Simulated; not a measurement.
Ir

Input file:

```
crystal:
  lattice:
    - [0.0, -1.9054060557, -1.9054060557]
    - [0.0, 1.9054060557, -1.9054060557]
    - [3.8108121114, 0.0, 0.0]
  atoms:
    - { symbol: Ir, position: [0.5, 0.5, 0.5] }
    - { symbol: Ir, position: [0.0, 0.0, 0.0] }
basis:
  ecutwfc: 420
kpoints:
  mp_grid: { grid: [16, 16, 12] }
hamiltonian:
  xc: lda
  pseudopotentials: { kind: paw, paw: { folder: soft_1 } }
scf:
  occupations: { method: gaussian, width: 0.15 }
output:
  forces: true
  stress: true
  eigenvalues: true
  write_density: true
  write_potential: true
  elf: true
  volumetric_format: npy
```

Command:

```sh
dft run input.yaml --threads 2 --pin off --max-ram 4096MiB --backend cpu --events-out ev --progress --plain --runs-dir out
```

Below, planes, directions and counts refer to the conventional cell (a = 3.81 Å, b = 3.81 Å, c = 3.81 Å, α = 90.00°, β = 90.00°, γ = 90.00°).

Space group Fm-3m; computed without spin polarisation; PAW files of the earlier set (soft_1).

The calculation used DFT LDA, scalar-relativistic, plane waves, PAW.

> What can the converged valence pseudo-density and electron localisation function tell about the bonding?

Ir–Ir (2.69 Å): ρ at the midpoint is about 0.46 e/Å³; the ELF is about 0.35 at the midpoint.

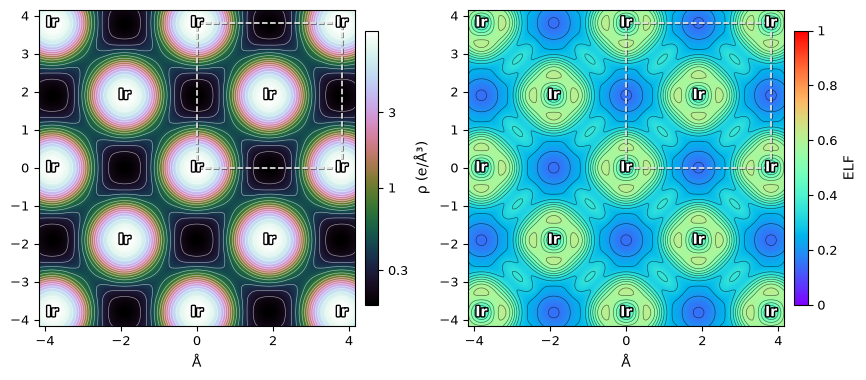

Computed valence pseudo-density and electron localisation function on the (100) plane of the conventional cell, in this order. 

Core electrons are frozen (PAW), and the valence fields are smoothed inside the atomic spheres.

Time and hardware: the LDA single point behind this (2 atoms in its input) took 10 s of wall time on 2 threads of Arm Neoverse N1, with a peak memory of 0.4 GiB. The host was shared, and the program was a development build.
